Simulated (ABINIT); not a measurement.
# CsCaH3 (Pm-3m): a self-consistent loop beyond G0W0, cycle by cycle

How far does self-consistency move the gap of CsCaH3 (Pm-3m)?

Program: ABINIT 10.8.3. Level of theory: LDA and many-body steps on it, plane waves. Results are calculated unless marked as measured.

**1. The structure**

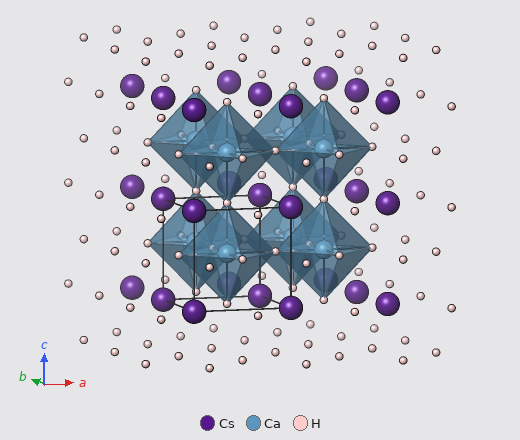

The starting structure, seen slightly off an axis (caesium purple, calcium blue, hydrogen pink). 2×2×2 cells are drawn. Some periodic images of atoms are drawn too.

As a file:

```cif
data_structure
_symmetry_space_group_name_H-M 'P 1'
_symmetry_Int_Tables_number 1
_cell_length_a 4.6212
_cell_length_b 4.6212
_cell_length_c 4.6212
_cell_angle_alpha 90.000
_cell_angle_beta 90.000
_cell_angle_gamma 90.000
_cell_volume 98.69
loop_
_atom_site_label
_atom_site_type_symbol
_atom_site_fract_x
_atom_site_fract_y
_atom_site_fract_z
_atom_site_occupancy
Cs1 Cs 0.00000 0.00000 0.00000 1
Ca2 Ca 0.50000 0.50000 0.50000 1
H3 H 0.50000 0.00000 0.50000 1
H4 H 0.00000 0.50000 0.50000 1
H5 H 0.50000 0.50000 0.00000 1
```

The cell and positions are those that the Materials Project relaxed with its own functionals (PBE, PBE+U or r2SCAN), kept fixed. Spin-orbit coupling is left out unless a step names it.

**2. Empty states on the mesh, 2×2×2 mesh, 55 bands**

This step: ABINIT 10.8.3; DFT, LDA, plane waves, norm-conserving pseudopotentials.

The sums over transitions need many empty states on a uniform mesh; this step solves for them.

run.abi

```
acell 3*1.0 Angstrom
rprim 
  4.621186000000 0.000000000000 0.000000000000
  0.000000000000 4.621186000000 0.000000000000
  0.000000000000 0.000000000000 4.621186000000
ntypat 3
znucl 55 20 1
natom 5
typat 1 2 3 3 3
xred 
  0.000000000000 0.000000000000 0.000000000000
  0.500000000000 0.500000000000 0.500000000000
  0.500000000000 0.000000000000 0.500000000000
  0.000000000000 0.500000000000 0.500000000000
  0.500000000000 0.500000000000 0.000000000000
pp_dirpath "pseudos"
pseudos "Cs.upf, Ca.upf, H.upf"
ecut 31
ngkpt 2 2 2
nshiftk 1
shiftk 0 0 0
kptopt 1
chksymbreak 0
iscf -2
irdden 1
istwfk *1
nband 55
nbdbuf 4
tolwfr 1e-09
nstep 60
prtvol 0
indata_prefix "in"
outdata_prefix "out"
tmpdata_prefix "tmp"
```

Run with:

```bash
OMP_NUM_THREADS=1 mpirun -n 4 abinit run.abi > log
```

Numbers of over 12 decimals in the logs are rounded to 6 here.

The program printed:

```text
.Version 10.8.3 of ABINIT. v10.8.2 released Aug 2026.

 Symmetries : space group Pm -3 m (#221); Bravais cP (primitive cubic)
[... echo of the input left out ...]
== DATASET  1 ==================================================================
-   mpi_nproc: 4, omp_nthreads: 1 (-1 if OMP is not activated)

--- !DatasetInfo
iteration_state: {dtset: 1, }
dimensions: {natom: 5, nkpt: 4, mband: 55, nsppol: 1, nspinor: 1, nspden: 1, mpw: 5520, }
cutoff_energies: {ecut:  31.0, pawecutdg:  -1.0, }
[...]
0.62690    0.64144    0.64144    0.64144    0.69498    0.69498    0.69498    0.76211
   0.76211    0.76211    0.76636    0.76636    0.82279    0.93671    0.93671    0.93671
   0.99365    1.02618    1.02618    1.02977    1.02977    1.02977    1.06155
 prteigrs : prtvol=0 or 1, do not print more k-points.

== END DATASET(S) ==============================================================
================================================================================

 -outvars: echo values of variables after computation  --------
            nband          55
             nkpt           4
          spgroup         221
 [... the other variables as echoed above ...]

 Calculation completed.
```

Run time: 11 s. Hardware: 4 MPI ranks of Arm Neoverse V2, shared host; peak memory 0.3 GiB; 44 s of CPU time.

Numbers from this step:

| Quantity | Value |
| --- | --- |
| gap | 2.810 eV |
| k of the valence top | 0.5, 0.5, 0 |
| k of the conduction bottom | 0.5, 0.5, 0 |
| least direct gap | 2.810 eV |
| k points computed | 4 |
| lowest point of the top converged band, above the valence top | 23.41 eV |

On this mesh the gap is 2.810 eV.

The density comes from a self-consistent run that is not shown.

**3. Screening, 2×2×2 mesh, 51 bands, screening to 87.1 eV**

The RPA dielectric matrix is built and inverted for each q.

This step: RPA screening on LDA, plane waves, norm-conserving pseudopotentials.

run.abi: that of step 2 with these lines changed.

```diff
@@ -23,10 +23,11 @@
 chksymbreak 0
-iscf -2
-irdden 1
 istwfk *1
-nband 55
-nbdbuf 4
-tolwfr 1e-09
-nstep 60
-prtvol 0
+occopt 1
+irdwfk 1
+optdriver 3
+nband 51
+ecuteps 3.2
+inclvkb 2
+awtr 1
+symchi 1
 indata_prefix "in"
```

The program printed:

```text
.Version 10.8.3 of ABINIT. v10.8.2 released Aug 2026.

 Symmetries : space group Pm -3 m (#221); Bravais cP (primitive cubic)
[... echo of the input left out ...]
== DATASET  1 ==================================================================
-   mpi_nproc: 4, omp_nthreads: 1 (-1 if OMP is not activated)

--- !DatasetInfo
iteration_state: {dtset: 1, }
dimensions: {natom: 5, nkpt: 4, mband: 51, nsppol: 1, nspinor: 1, nspden: 1, mpw: 5520, }
cutoff_energies: {ecut:  31.0, pawecutdg:  -1.0, }
electrons: {nelect:   2.20000000E+01, charge:   0.00000000E+00, occopt:   1.00000000E+00, tsmear:   1.00000000E-02, }

 SCREENING: Calculation of the susceptibility and dielectric matrices

 Based on a program developped by R.W. Godby, V. Olevano, G. Onida, and L. Reining.
 Incorporated in ABINIT by V. Olevano, G.-M. Rignanese, and M. Torrent.
.Using double precision arithmetic ; gwpc =  8

[... cell and pseudopotentials left out ...]
--------------------------------------------------------------------------------

 ==== K-mesh for the wavefunctions ====
 Number of points in the irreducible wedge :     4
[... list of points left out ...]
 Together with 48 symmetry operations and time-reversal symmetry
 yields     8 points in the full Brillouin Zone.

 ==== Q-mesh for the screening function ====
 Number of points in the irreducible wedge :     4
[... list of points left out ...]
 Together with 48 symmetry operations and time-reversal symmetry
 yields     8 points in the full Brillouin Zone.

 setmesh: FFT mesh size selected  =    30x   30x   30
          total number of points  =        27000

 vcoul_init : cutoff-mode = AUXILIARY_FUNCTION
 q-points for optical limit:   1
     1)      0.000010    0.000020    0.000030

- screening: taking advantage of time-reversal symmetry
- Maximum band index for partially occupied states nbvw = 11
- Remaining bands to be divided among processors   nbcw = 40
- Number of bands treated by each node ~10

 Number of electrons calculated from density =   22.0000; Expected =   22.0000
 average of density, n =  0.033034
 r_s =    1.9334
 omega_plasma =   17.5323 [eV]

 calculating chi0 at frequencies [eV] :
  1    0.000000E+00    0.000000E+00
  2    0.000000E+00    1.753228E+01

--------------------------------------------------------------------------------
  q-point number  1        q = ( 0.000000, 0.000000, 0.000000) [r.l.u.]
--------------------------------------------------------------------------------
[... chi0 elements left out ...]
 For q-point:  0.000010 0.000020 0.000030
  dielectric constant =   4.3263
  dielectric constant without local fields =   4.8859

  Average fulfillment of the sum rule on Im[epsilon] for q-point    1 :     54.25  [%]
[... wings left out ...]
  q-point number  2        q = ( 0.500000, 0.000000, 0.000000) [r.l.u.]
--------------------------------------------------------------------------------
[... chi0 elements left out ...]
  Average fulfillment of the sum rule on Im[epsilon] for q-point    2 :     67.19  [%]

 [... 2 further q-points ...]
```

The job ended after 5 s (4 MPI ranks; peak memory 0.63 GiB).

Numbers from this step:

* ε∞ with local fields, on this mesh, along the program's q direction: 4.326
* the same without local fields: 4.886
* plasma frequency: 17.53 eV
* plane waves in the screening matrix: 179

Local fields lower ε∞ by 11 %. On a Γ-centred mesh this coarse the value itself is usually too large, while a short band sum pulls it down.

**4. G0W0**

The self-energy is evaluated for the states that the input lists, and the levels follow from it, in one-shot runs by the linearised quasiparticle equation.

This step: G0W0 on LDA, plane waves, norm-conserving pseudopotentials.

run.abi: that of step 3 with these lines changed.

```diff
@@ -26,8 +26,17 @@
 irdwfk 1
-optdriver 3
+optdriver 4
 nband 51
+gwcalctyp 0
+ecutsigx 31
+symsigma 1
+nkptgw 2
+kptgw 
+  0.5000000000 0.5000000000 0.0000000000
+  0.0000000000 0.0000000000 0.0000000000
+bdgw 
+  10 14
+  10 14
 ecuteps 3.2
-inclvkb 2
-awtr 1
-symchi 1
+irdscr 1
+ppmodel 1
 indata_prefix "in"
```

The program printed:

```text
.Version 10.8.3 of ABINIT. v10.8.2 released Aug 2026.

 Symmetries : space group Pm -3 m (#221); Bravais cP (primitive cubic)
[... echo of the input left out ...]
== DATASET  1 ==================================================================
-   mpi_nproc: 4, omp_nthreads: 1 (-1 if OMP is not activated)

--- !DatasetInfo
iteration_state: {dtset: 1, }
dimensions: {natom: 5, nkpt: 4, mband: 51, nsppol: 1, nspinor: 1, nspden: 1, mpw: 5520, }
cutoff_energies: {ecut:  31.0, pawecutdg:  -1.0, }
electrons: {nelect:   2.20000000E+01, charge:   0.00000000E+00, occopt:   1.00000000E+00, tsmear:   1.00000000E-02, }

 SIGMA: Calculation of the GW corrections

 Based on a program developped by R.W. Godby, V. Olevano, G. Onida, and L. Reining.
 Incorporated in ABINIT by V. Olevano, G.-M. Rignanese, and M. Torrent.
.Using double precision arithmetic ; gwpc =  8

[... cell and pseudopotentials left out ...]
--------------------------------------------------------------------------------

 ==== K-mesh for the wavefunctions ====
 Number of points in the irreducible wedge :     4
[... list of points left out ...]
 Together with 48 symmetry operations and time-reversal symmetry
 yields     8 points in the full Brillouin Zone.

 ==== Q-mesh for screening function ====
 Number of points in the irreducible wedge :     4
[... list of points left out ...]
 Together with 48 symmetry operations and time-reversal symmetry
 yields     8 points in the full Brillouin Zone.

 vcoul_init : cutoff-mode = AUXILIARY_FUNCTION
 q-points for optical limit:   1
     1)      0.000010    0.000020    0.000030
 setmesh: FFT mesh size selected  =    45x   45x   45
          total number of points  =        91125

 Number of electrons calculated from density =   22.0000; Expected =   22.0000
 average of density, n =  0.033034
 r_s =    1.9334
 omega_plasma =   17.5323 [eV]

 === KS Band Gaps ===
  >>>> For spin  1
   Minimum direct gap =   2.8099 [eV], located at k-point      :   0.5000  0.5000  0.0000
   Fundamental gap    =   2.8099 [eV], Top of valence bands at :   0.5000  0.5000  0.0000
                                       Bottom of conduction at :   0.5000  0.5000  0.0000
 SIGMA fundamental parameters:
 PLASMON POLE MODEL  1
 number of plane-waves for SigmaX                 5449
 number of plane-waves for SigmaC and W            179
 number of plane-waves for wavefunctions          5449
 number of bands                                    51
 number of independent spin polarizations            1
 number of spinorial components                      1
 number of k-points in IBZ                           4
 number of q-points in IBZ                           4
 number of symmetry operations                      48
 number of k-points in BZ                            8
 number of q-points in BZ                            8
 number of frequencies for dSigma/dE                 9
 frequency step for dSigma/dE [eV]                0.25
 number of omega for Sigma on real axis              0
 max omega for Sigma on real axis  [eV]           0.00
 zcut for avoiding poles [eV]                     0.10

 EPSILON^-1 parameters (SCR file):
 dimension of the eps^-1 matrix on file            179
 dimension of the eps^-1 matrix used               179
 number of plane-waves for wavefunctions          5449
 number of bands                                    51
 number of q-points in IBZ                           4
 number of frequencies                               2
 number of real frequencies                          1
 number of imag frequencies                          1

 matrix elements of self-energy operator (all in [eV])

 Perturbative Calculation

--- !SelfEnergy_ee
iteration_state: {dtset: 1, }
kpoint     : [   0.500,    0.500,    0.000, ]
spin       : 1
KS_gap     :    2.810
QP_gap     :    5.047
Delta_QP_KS:    2.237
data: !SigmaeeData |
     Band     E0 <VxcDFT>   SigX SigC(E0)      Z dSigC/dE  Sig(E)    E-E0       E
       10   1.393 -10.765 -14.152   2.460   0.783  -0.278 -11.491  -0.725   0.668
       11   1.393 -10.765 -14.152   2.460   0.783  -0.278 -11.491  -0.725   0.668
       12   4.203  -8.802  -3.896  -3.069   0.823  -0.214  -7.290   1.512   5.715
       13   5.627 -10.663  -4.769  -3.392   0.813  -0.231  -8.630   2.033   7.660
       14   5.627 -10.663  -4.769  -3.392   0.813  -0.231  -8.630   2.033   7.660

--- !SelfEnergy_ee
iteration_state: {dtset: 1, }
kpoint     : [   0.000,    0.000,    0.000, ]
spin       : 1
KS_gap     :    6.031
QP_gap     :    9.117
Delta_QP_KS:    3.086
data: !SigmaeeData |
     Band     E0 <VxcDFT>   SigX SigC(E0)      Z dSigC/dE  Sig(E)    E-E0       E
       10   0.726 -10.488 -13.531   2.356   0.776  -0.288 -11.021  -0.533   0.193
       11   0.726 -10.488 -13.531   2.356   0.776  -0.288 -11.021  -0.533   0.193
       12   6.757 -12.781  -5.761  -3.789   0.790  -0.266 -10.228   2.553   9.310
       13   6.757 -12.781  -5.761  -3.789   0.790  -0.266 -10.228   2.553   9.310
       14   6.757 -12.781  -5.761  -3.789   0.790  -0.266 -10.228   2.553   9.310

== END DATASET(S) ==============================================================
================================================================================

 -outvars: echo values of variables after computation  --------
           etotal      0.0000000000E+00
            nband          51
             nkpt           4
          spgroup         221
 [... the other variables as echoed above ...]

 Calculation completed.
```

The job ended after 3.9 s (4 MPI ranks; peak memory 0.59 GiB; 15 s of CPU time).

Numbers from this step:

| Quantity | Value |
| --- | --- |
| G0W0 gap on the points computed | 5.047 eV |
| starting gap on the mesh | 2.810 eV |
| k of the valence top | 0.5, 0.5, 0 |
| k of the conduction bottom | 0.5, 0.5, 0 |
| Z at the valence top | 0.783 |
| Z at the conduction bottom | 0.823 |
| least direct G0W0 gap on the computed points | 5.047 eV |

The gap on the mesh goes from 2.81 eV to 5.05 eV, a correction of +2.24 eV.

**5. Self-consistent COHSEX, cycle 1**

This step: self-consistent COHSEX on LDA, plane waves, norm-conserving pseudopotentials.

run.abi: that of step 4 with these lines changed.

```diff
@@ -28,15 +28,18 @@
 nband 51
-gwcalctyp 0
+gwcalctyp 27
 ecutsigx 31
-symsigma 1
-nkptgw 2
+symsigma 0
+nkptgw 4
 kptgw 
+  0.0000000000 0.0000000000 0.0000000000
+  0.5000000000 0.0000000000 0.0000000000
   0.5000000000 0.5000000000 0.0000000000
-  0.0000000000 0.0000000000 0.0000000000
+  0.5000000000 0.5000000000 0.5000000000
 bdgw 
-  10 14
-  10 14
+  6 23
+  6 23
+  6 23
+  6 23
 ecuteps 3.2
 irdscr 1
-ppmodel 1
 indata_prefix "in"
```

The program printed:

```text
.Version 10.8.3 of ABINIT. v10.8.2 released Aug 2026.

 Symmetries : space group Pm -3 m (#221); Bravais cP (primitive cubic)
[... echo of the input left out ...]
== DATASET  1 ==================================================================
-   mpi_nproc: 4, omp_nthreads: 1 (-1 if OMP is not activated)

--- !DatasetInfo
iteration_state: {dtset: 1, }
dimensions: {natom: 5, nkpt: 4, mband: 51, nsppol: 1, nspinor: 1, nspden: 1, mpw: 5520, }
cutoff_energies: {ecut:  31.0, pawecutdg:  -1.0, }
electrons: {nelect:   2.20000000E+01, charge:   0.00000000E+00, occopt:   1.00000000E+00, tsmear:   1.00000000E-02, }

 SIGMA: Calculation of the GW corrections

 Based on a program developped by R.W. Godby, V. Olevano, G. Onida, and L. Reining.
 Incorporated in ABINIT by V. Olevano, G.-M. Rignanese, and M. Torrent.
.Using double precision arithmetic ; gwpc =  8

[... cell and pseudopotentials left out ...]
--------------------------------------------------------------------------------

 ==== K-mesh for the wavefunctions ====
 Number of points in the irreducible wedge :     4
[... list of points left out ...]
 Together with 48 symmetry operations and time-reversal symmetry
 yields     8 points in the full Brillouin Zone.

 ==== Q-mesh for screening function ====
 Number of points in the irreducible wedge :     4
[... list of points left out ...]
 Together with 48 symmetry operations and time-reversal symmetry
 yields     8 points in the full Brillouin Zone.

 vcoul_init : cutoff-mode = AUXILIARY_FUNCTION
 q-points for optical limit:   1
     1)      0.000010    0.000020    0.000030
 setmesh: FFT mesh size selected  =    45x   45x   45
          total number of points  =        91125

 Number of electrons calculated from density =   22.0000; Expected =   22.0000
[...]
--- !SelfEnergy_ee
iteration_state: {dtset: 1, }
kpoint     : [   0.500,    0.500,    0.000, ]
spin       : 1
KS_gap     :    2.810
QP_gap     :    5.900
Delta_QP_KS:    3.090
data: !SigmaeeData |
     Band     E_DFT   <VxcDFT>   E(N-1)  <Hhartree>   SigX  SigC[E(N-1)]    Z     dSigC/dE  Sig[E(N)]  DeltaE  E(N)_pert E(N)_diago
[...]
--- !SelfEnergy_ee
iteration_state: {dtset: 1, }
kpoint     : [   0.500,    0.500,    0.500, ]
spin       : 1
KS_gap     :    5.060
QP_gap     :    8.751
Delta_QP_KS:    3.691
data: !SigmaeeData |
     Band     E_DFT   <VxcDFT>   E(N-1)  <Hhartree>   SigX  SigC[E(N-1)]    Z     dSigC/dE  Sig[E(N)]  DeltaE  E(N)_pert E(N)_diago
[...]
22    10.886   -12.209    10.886    23.095    -5.274    -5.323     1.000     0.000   -10.597     1.612    12.498    12.692
       23    10.886   -12.209    10.886    23.095    -5.274    -5.323     1.000     0.000   -10.598     1.611    12.497    12.693

 New Fermi energy :        6.202851E-02 Ha ,    1.687882E+00 eV

 === QP Band Gaps ===
  >>>> For spin  1
   Minimum direct gap =   5.8306 [eV], located at k-point      :   0.5000  0.5000  0.0000
   Fundamental gap    =   5.8306 [eV], Top of valence bands at :   0.5000  0.5000  0.0000
                                       Bottom of conduction at :   0.5000  0.5000  0.0000

 writing QP data on file : out_QPS

 Convergence of QP corrections
 >>>>> For spin  1 <<<<<
.  kptgw no:  1; Maximum DeltaE = (     NaN     NaN) for band index:  2
.  kptgw no:  2; Maximum DeltaE = (   0.376   0.000) for band index:  1
.  kptgw no:  3; Maximum DeltaE = (   0.150   0.000) for band index:  1
.  kptgw no:  4; Maximum DeltaE = (   1.797   0.000) for band index:  2

== END DATASET(S) ==============================================================
================================================================================

 -outvars: echo values of variables after computation  --------
           etotal      0.0000000000E+00
            nband          51
             nkpt           4
          spgroup         221
 [... the other variables as echoed above ...]

 Calculation completed.
```

Wall time 7.5 s (4 MPI ranks); peak memory 1 GiB.

Numbers from this step:

```yaml
quasiparticle_gap_on_the_mesh: 5.83 eV
gap_of_the_density_functional_on_the_mesh: 2.810 eV
k_of_the_valence_top: 0.5, 0.5, 0
k_of_the_conduction_bottom: 0.5, 0.5, 0
z_at_the_valence_top: 1
z_at_the_conduction_bottom: 1
least_direct_quasiparticle_gap_on_the_computed_points: 5.83 eV
```

Against G0W0 in ABINIT (2×2×2 mesh, 51 bands, screening to 87.1 eV, Godby-Needs plasmon pole), the gap moves by +0.783 eV.

(Continued in part 2 of 3.)

[Paths, hosts, dates, memory and timing lines, banners, echoed tables and standing remarks are left out of the program output.]

[Logs are printed without paths, hosts, clocks, repeated set-up lines and the standing remarks that a program may print on its own settings, such as how far it seeks lower states.]

[Runs of the session that timed out or met a known fault of the program may be left out.]

[Hosts, paths, dates, database ids (printed as entryN), source tags and the programs' standing remarks are cut or masked in the printed files.]

[G0W0 gaps are taken among the corrected bands and points alone; a level outside them can change the order at an edge.]

[Where the unnamed code stands beside ABINIT at settings called matched, ABINIT's density can come from a denser mesh and the files from another edition; pairs whose starting gaps differed by over 0.03 eV were left out, so agreement reads better than it is.]
